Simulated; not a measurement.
## Run report: GeSb$_{4}$Te$_{7}$, single-point calculation

- system: GeSb$_{4}$Te$_{7}$ (P-3m1, 12 atoms in the cell)
- method: DFT, PBE, plane waves, PAW, no spin polarisation

The structure derives from a Materials Project entry. Figures and captions count atoms from 1; the log counts them from 0 in places.

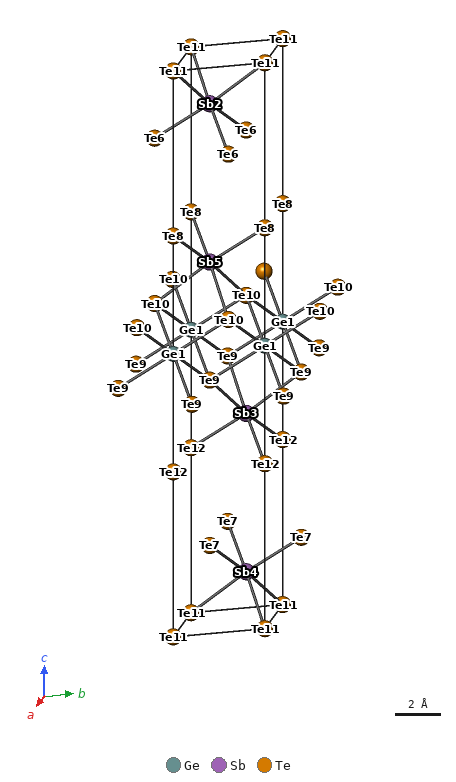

*The input geometry (ball-and-stick view of the cell of the calculation, seen slightly off an axis; bonded neighbours outside the cell are drawn too; atoms are numbered from 1 in the order of the input). An atom can appear more than once, as a periodic image.*

Results in brief

- outcome: converged
- space group (tolerance 0.01 Å): P-3m1 (164)
- electrons treated: 186
- free energy: −79094.1181 eV
- Fermi energy: 7.383 eV
- gap on the k-point mesh: 0.68 eV
- pressure: −0.33 GPa
- largest force (length of the vector): 0.045 eV/Å
- hardware: 4 threads of Intel Xeon @ 2.50GHz (Skylake/Cascade Lake), 189 GiB of memory available, shared host
- wall time: 12 s (CPU time 40 s)
- peak memory: 1.4 GiB

Notes

Settings chosen away from the usual ones: kpoints.mp_grid.grid set to [6, 6, 1] (from [12, 12, 2]); scf.occupations.width removed; scf.occupations.method set to tetrahedron (from gaussian). These settings are looser than, or depart from, a standard set-up, so the numbers are not reference values for this system. So coarse a mesh can miss the band edges, so the true gap of this method can be much smaller, or zero.

Input file
```yaml
crystal:
  lattice:
    - [4.3209273488, 0.0, 0.0]
    - [-2.1604636744, 3.7420328519, 0.0]
    - [0.0, 0.0, 26.0375932514]
  atoms:
    - { symbol: Ge, position: [0.0, 0.0, 0.5] }
    - { symbol: Sb, position: [0.6666666667, 0.3333333333, 0.9229657028] }
    - { symbol: Sb, position: [0.3333333333, 0.6666666667, 0.3567139982] }
    - { symbol: Sb, position: [0.3333333333, 0.6666666667, 0.0770342972] }
    - { symbol: Sb, position: [0.6666666667, 0.3333333333, 0.6432860018] }
    - { symbol: Te, position: [0.3333333333, 0.6666666667, 0.8575344825] }
    - { symbol: Te, position: [0.6666666667, 0.3333333333, 0.1424655175] }
    - { symbol: Te, position: [0.0, 0.0, 0.7084358267] }
    - { symbol: Te, position: [0.6666666667, 0.3333333333, 0.4345911598] }
    - { symbol: Te, position: [0.3333333333, 0.6666666667, 0.5654088402] }
    - { symbol: Te, position: [0.0, 0.0, 0.0] }
    - { symbol: Te, position: [0.0, 0.0, 0.2915641733] }
basis:
  ecutwfc: 420
kpoints:
  mp_grid: { grid: [6, 6, 1] }
hamiltonian:
  xc: pbe
scf:
  occupations: { method: tetrahedron }
output:
  forces: true
  eigenvalues: true
  stress: true
```

Launch command:
```bash
dft run input.yaml --threads 4 --pin off --max-ram 10240MiB --backend cpu --events-out ev --progress --plain --runs-dir out
```

The program's output
```
Warning: output.forces, output.stress, relax.cell or npt_langevin: where a Kohn–Sham band that disperses or a degenerate level is filled in part under the method tetrahedron, the forces or the stress that this run publishes need not agree with its energy (scf.occupations.method in the input reference, under Limitations); prefer a smearing scheme for the forces or the stress
band count auto-derived: 113 (N_el = 186.0; filled up to band 93; 112 by the electrons, moments and atoms)
Engine: dft, x86_64-unknown-linux-gnu
Pseudopotentials: kind: paw
Pseudopotential: Ge, paw, valence charge 14, recommended cutoff 420 eV (normal), Ge.paw
Pseudopotential: Sb, paw, valence charge 15, recommended cutoff 420 eV (normal), Sb.paw
Pseudopotential: Te, paw, valence charge 16, recommended cutoff 420 eV (normal), Te.paw
Functional definition: PBE
  parameter kappa = 0.804
  parameter beta = 0.06672455060314922
  exchange = pbe_x(kappa = kappa, mu = beta*pi^2/3)
  correlation = pbe_c(beta = beta)
Crystal: 12 atoms, lattice volume = 421.003 Å³
Basis set: ecut = 420 eV, 8265 PW (Γ), exchange–correlation on 60×60×360 points (8 copies of the dense FFT grid, shifted against one another)
Bands: 113, of which v1, the nominal top of the filled ones, is band 93 counted from 1 (92 counted from 0)
Symmetry: 12 space group operations
Space group: P-3m1 (ITA 164), of the structure as read, at distance tolerance 7.5e-5 Å
k-points: 7 of 36
Non-local potential: Ge, projectors of the file, l = 0: 2, l = 1: 2, l = 2: 3, l = 3: 1
Non-local potential: Sb, projectors of the file, l = 0: 2, l = 1: 2, l = 2: 2, l = 3: 2
Non-local potential: Te, projectors of the file, l = 0: 2, l = 1: 2, l = 2: 2, l = 3: 2
PAW form: soft (Blöchl's): semilocal exchange-correlation on the pseudo side does not see the compensation charge
PAW one-centre angular grid: Ge, 590 points (default); XC on 64 Gauss nodes
PAW one-centre angular grid: Sb, 590 points (default); XC on 64 Gauss nodes
PAW one-centre angular grid: Te, 590 points (default); XC on 64 Gauss nodes
Initial density: superposition of atomic densities (neutral atoms: chi_scale 0, normalization atom), corrected by the library's trained network
Initial wavefunctions: pseudopotential atomic-orbital guess
Functional: x = pbe(κ = 0.804, μ = 0.2195149727645171), c = pbe(β = 0.06672455060314922)
SCF iter   1: F=—  HF=-79094.125238 eV  |F-HF|=—  |Δ(HF+E_count)|=         —  Δρ=1.26e-3  dr2=2.83e-2  ethr=1.77e-3  ⟨swp⟩=6.0  Hψ=2926  notcnv=0  defer=25
preconditioner: auto → Resta (q_TF=auto, 2.381 Å⁻¹)  ε∞=4.2  [insulator: Δε(μ)=0.704 eV  Ē_g=8.230 eV  n_scr=96 (ndim 8)  ℏωp=14.7 eV  f_vac=0.093  ε∞_Penn≈4.2]
SCF iter   2: F=—  HF=-79094.117517 eV  |F-HF|=—  |Δ(HF+E_count)|=   7.72e-3  Δρ=7.06e-4  dr2=8.27e-3  ethr=1.52e-5  ⟨swp⟩=3.9  Hψ=1791  notcnv=0  defer=89
SCF iter   3: F=—  HF=-79094.117370 eV  |F-HF|=—  |Δ(HF+E_count)|=   1.48e-4  Δρ=4.26e-4  dr2=1.67e-3  ethr=4.45e-6  ⟨swp⟩=3.0  Hψ=887  notcnv=0  defer=89
SCF iter   4: F=—  HF=-79094.117878 eV  |F-HF|=—  |Δ(HF+E_count)|=   5.08e-4  Δρ=2.54e-4  dr2=1.90e-3  ethr=8.96e-7  ⟨swp⟩=2.7  Hψ=915  notcnv=0  defer=89
SCF iter   5: F=—  HF=-79094.117908 eV  |F-HF|=—  |Δ(HF+E_count)|=   3.00e-5  Δρ=1.06e-4  dr2=2.04e-4  ethr=8.96e-7  ⟨swp⟩=2.7  Hψ=879  notcnv=0  defer=89
SCF iter   6: F=—  HF=-79094.117922 eV  |F-HF|=—  |Δ(HF+E_count)|=   1.41e-5  Δρ=5.60e-5  dr2=2.37e-5  ethr=1.10e-7  ⟨swp⟩=2.0  Hψ=830  notcnv=0  defer=89
SCF iter   7: F=—  HF=-79094.118049 eV  |F-HF|=—  |Δ(HF+E_count)|=   1.28e-4  Δρ=1.81e-5  dr2=2.46e-6  ethr=1.28e-8  ⟨swp⟩=3.0  Hψ=1284  notcnv=0  defer=89
SCF iter   8: F=—  HF=-79094.118052 eV  |F-HF|=—  |Δ(HF+E_count)|=   2.50e-6  Δρ=8.28e-6  dr2=4.93e-7  ethr=1.32e-9  ⟨swp⟩=3.0  Hψ=1065  notcnv=0  defer=89
SCF iter   9: F=-79094.118052 eV  HF=-79094.118052 eV  |F-HF|=4.43e-8  |Δ(HF+E_count)|=   4.46e-7  Δρ=2.30e-6  dr2=3.56e-8  ethr=5.38e-11  ⟨swp⟩=8.3  Hψ=3840  notcnv=0
SCF 1 converged in 9 iterations: F = -79094.118052 eV  dr2 = 3.56e-8
  greatest PAW one-centre occupation: 0.998 electrons in one spin orbital (limit 2), on the Ge atom at site 0 (counted from 0), in its partial waves of l = 2
```

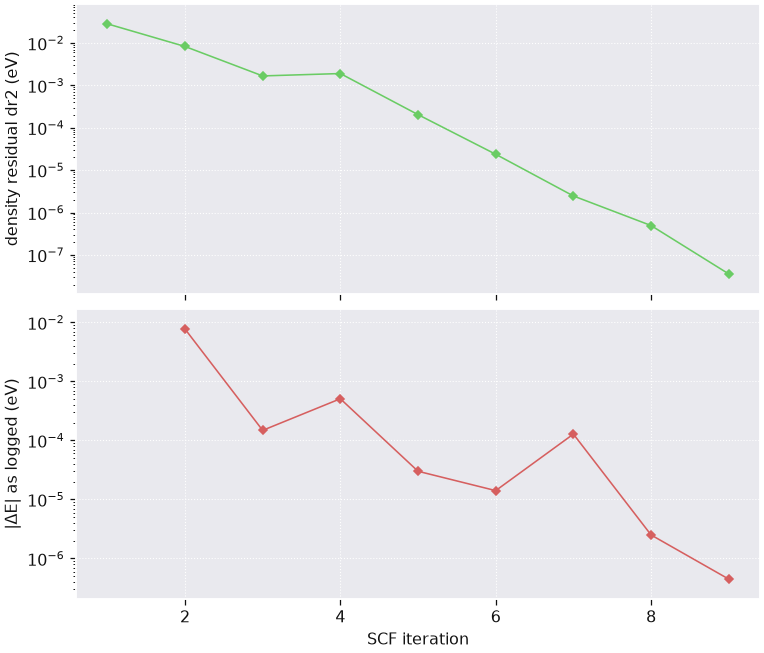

*Convergence of the self-consistent field: density residual dr2 and size of the energy change against the SCF iteration.*

The residual falls almost steadily, with no more than small rises.

```
SCF converged after 9 iterations
Stability not checked: this state was not tested for a lower state beside it, because cold or Methfessel-Paxton smearing, or corrected tetrahedra, fill the levels in a way that the test cannot read (fill_not_monotonic; see scf.lower_state_search)
Free energy (F): -79094.118052 eV
Harris-Foulkes:  -79094.118052 eV  (|F-HF|=4.43e-8)
Internal energy: -79094.118052 eV  (E = F + TS)
E sigma→0 (E₀):  -79094.118052 eV
Fermi energy:    7.383305 eV
--- Per-component energies (eV) ---
  E_band       = -2914.502811
  E_kinetic    = 2190.426994
  E_local      = -22353.179974  (includes V_loc(G=0)·N_el)
  E_nonlocal   = -314.173265
  E_hartree    = 11831.908408
  E_xc         = -1495.120824
  E_vxc        = -1172.004265  (∫ρ·V_xc dr)
  E_paw        = -52945.986235  (= ΣΔE_a)
  E_vpaw       = -4929.379764  (= ΣTr[D̂ρ^β])
  E_aug_tail   = -0.001053  (compensation charges beyond the density's cutoff)
  E_ewald      = -16007.992104
  E_smearing   = -0.000000  (= −TS)
  E_closure    = 0.000000  (closes the sum)
  Σ components = -79094.118052   (vs F -79094.118052, Δ=0.00e0)
--- Forces (eV/Å), atoms counted from 1 ---
  atom   1  Ge     0.00000000     0.00000000     0.00000000
  atom   2  Sb    -0.00000000    -0.00000000     0.04525124
  atom   3  Sb     0.00000000    -0.00000000    -0.01112276
  atom   4  Sb    -0.00000000     0.00000000    -0.04525124
  atom   5  Sb     0.00000000     0.00000000     0.01112276
  atom   6  Te     0.00000000     0.00000000    -0.02072407
  atom   7  Te     0.00000000    -0.00000000     0.02072407
  atom   8  Te     0.00000000    -0.00000000    -0.01237963
  atom   9  Te     0.00000000     0.00000000     0.01285173
  atom  10  Te    -0.00000000    -0.00000000    -0.01285173
  atom  11  Te    -0.00000000    -0.00000000     0.00000000
  atom  12  Te     0.00000000     0.00000000     0.01237963
  max |Σ_I F_I| component: 1.37e-17 eV/Å
--- Stress (GPa, compression-positive) ---
       -0.351753       0.000000       0.000000
        0.000000      -0.351753      -0.000000
        0.000000      -0.000000      -0.299411
  P = ⅓ Tr σ = -0.3343 GPa (-3.343 kbar)
--- Band table (eV; the first three rows and the last of 7) ---
  k-point 0: bands = ["-29.1025", "-29.1025", "-29.1024", "-29.1024", "-29.0807", "-29.0807", "-29.0807", "-29.0807", "-29.0739", "-29.0739", "-29.0739", "-29.0739", "-29.0723", "-29.0723", "-29.0590", "-29.0590", "-29.0590", "-29.0590", "-29.0530", "-29.0530", "-28.9354", "-28.9351", "-28.9299", "-28.9299", "-28.9292", "-28.9292", "-28.9261", "-28.9155", "-28.9155", "-28.9096", "-28.9096", "-28.9095", "-28.9095", "-28.8806", "-28.8806", "-21.8277", "-21.8277", "-21.8277", "-21.8277", "-21.8259", "-21.8259", "-21.8258", "-21.8258", "-21.8252", "-21.8249", "-21.8236", "-21.8236", "-21.8217", "-21.8217", "-21.8216", "-21.8216", "-21.8214", "-21.8214", "-21.8214", "-21.8214", "-17.0810", "-17.0810", "-17.0802", "-17.0751", "-17.0751", "-5.0800", "-5.0524", "-4.8376", "-4.5608", "-4.1179", "-3.4742", "-3.4124", "-0.7993", "-0.7405", "0.0186", "0.6830", "1.6454", "5.2014", "5.7157", "5.7843", "5.8653", "5.8653", "5.9187", "5.9187", "5.9303", "5.9303", "6.0693", "6.0693", "6.3647", "6.3647", "6.5306", "6.6145", "6.6145", "6.6686", "6.6805", "6.6805", "7.2147", "7.2874", "8.0618", "8.1834", "8.3660", "8.3660", "8.4592", "8.4592", "8.8992", "8.9320", "8.9320", "9.4907", "9.4907", "9.4911", "10.1639", "10.2172", "10.2172", "12.3630", "12.7645", "12.9463", "13.2782", "13.2782"]
  k-point 1: bands = ["-29.1024", "-29.1024", "-29.1021", "-29.1021", "-29.0808", "-29.0808", "-29.0807", "-29.0807", "-29.0739", "-29.0739", "-29.0735", "-29.0735", "-29.0721", "-29.0721", "-29.0591", "-29.0591", "-29.0590", "-29.0590", "-29.0529", "-29.0529", "-28.9352", "-28.9350", "-28.9300", "-28.9300", "-28.9294", "-28.9292", "-28.9260", "-28.9157", "-28.9156", "-28.9096", "-28.9095", "-28.9092", "-28.9092", "-28.8806", "-28.8803", "-21.8279", "-21.8279", "-21.8267", "-21.8267", "-21.8262", "-21.8260", "-21.8249", "-21.8248", "-21.8246", "-21.8242", "-21.8230", "-21.8230", "-21.8226", "-21.8222", "-21.8222", "-21.8221", "-21.8220", "-21.8216", "-21.8216", "-21.8215", "-17.0816", "-17.0809", "-17.0799", "-17.0751", "-17.0746", "-4.8399", "-4.8130", "-4.6065", "-4.3415", "-3.9255", "-3.3417", "-3.2842", "-0.7828", "-0.7719", "-0.1837", "0.3052", "1.1474", "4.3021", "4.3759", "4.6691", "4.8735", "5.1427", "5.2385", "5.2607", "5.2649", "5.2995", "5.4761", "5.6889", "5.7253", "5.9946", "6.1285", "6.5078", "6.7492", "6.7893", "6.8138", "7.1307", "7.2468", "7.3833", "8.4133", "8.6311", "8.6971", "8.8112", "8.9777", "9.0882", "9.2540", "9.3207", "9.7733", "9.8135", "9.8825", "10.3893", "10.5191", "10.6022", "11.1139", "11.9832", "12.0284", "12.7465", "12.9045", "13.0726"]
  k-point 2: bands = ["-29.1023", "-29.1023", "-29.1014", "-29.1014", "-29.0809", "-29.0809", "-29.0807", "-29.0807", "-29.0738", "-29.0738", "-29.0728", "-29.0728", "-29.0717", "-29.0717", "-29.0592", "-29.0592", "-29.0590", "-29.0590", "-29.0525", "-29.0525", "-28.9348", "-28.9347", "-28.9302", "-28.9301", "-28.9296", "-28.9292", "-28.9256", "-28.9159", "-28.9156", "-28.9095", "-28.9094", "-28.9085", "-28.9084", "-28.8806", "-28.8795", "-21.8284", "-21.8284", "-21.8269", "-21.8267", "-21.8247", "-21.8247", "-21.8242", "-21.8237", "-21.8236", "-21.8236", "-21.8231", "-21.8230", "-21.8229", "-21.8227", "-21.8223", "-21.8218", "-21.8218", "-21.8218", "-21.8218", "-21.8214", "-17.0828", "-17.0810", "-17.0794", "-17.0751", "-17.0737", "-4.1658", "-4.1429", "-3.9739", "-3.7628", "-3.4605", "-3.0950", "-3.0515", "-1.1599", "-1.0451", "-0.8859", "-0.6096", "0.2324", "2.9533", "3.0181", "3.5294", "3.9482", "4.4295", "4.5425", "4.5824", "4.6030", "4.8653", "4.9495", "5.0239", "5.1826", "5.4515", "5.6665", "5.9673", "6.1610", "6.3290", "6.5726", "6.6240", "6.9032", "7.2344", "8.4603", "8.6632", "8.9180", "9.0952", "9.1304", "9.4792", "9.5945", "9.8493", "10.2923", "10.5457", "10.5891", "11.0888", "11.1500", "11.1998", "11.3748", "11.4398", "12.2266", "12.5868", "12.8637", "13.6140"]
  k-point 6: bands = ["-29.1016", "-29.1016", "-29.1015", "-29.1015", "-29.0810", "-29.0810", "-29.0809", "-29.0809", "-29.0731", "-29.0731", "-29.0730", "-29.0730", "-29.0715", "-29.0714", "-29.0593", "-29.0592", "-29.0592", "-29.0592", "-29.0522", "-29.0522", "-28.9345", "-28.9345", "-28.9306", "-28.9299", "-28.9299", "-28.9293", "-28.9254", "-28.9159", "-28.9159", "-28.9088", "-28.9087", "-28.9087", "-28.9086", "-28.8798", "-28.8798", "-21.8262", "-21.8262", "-21.8254", "-21.8254", "-21.8245", "-21.8245", "-21.8239", "-21.8237", "-21.8237", "-21.8236", "-21.8236", "-21.8235", "-21.8235", "-21.8231", "-21.8231", "-21.8228", "-21.8226", "-21.8226", "-21.8212", "-21.8212", "-17.0823", "-17.0823", "-17.0789", "-17.0742", "-17.0742", "-3.0720", "-3.0715", "-3.0501", "-3.0501", "-3.0287", "-3.0287", "-3.0284", "-1.7594", "-1.7594", "-1.7559", "-1.7559", "-0.5356", "2.8936", "3.0260", "3.0260", "3.3693", "3.3693", "3.4476", "3.6420", "3.6420", "3.8796", "4.2786", "4.6947", "4.6947", "5.1126", "5.1126", "5.2657", "5.8676", "6.6674", "6.6674", "6.7965", "6.7965", "6.9765", "8.9227", "9.1625", "9.1625", "9.2620", "9.5144", "9.5144", "10.4053", "10.4053", "10.7193", "10.8866", "11.4287", "11.4287", "12.3010", "12.4129", "12.4129", "13.2677", "13.2677", "13.4308", "13.6225", "13.6225"]
```
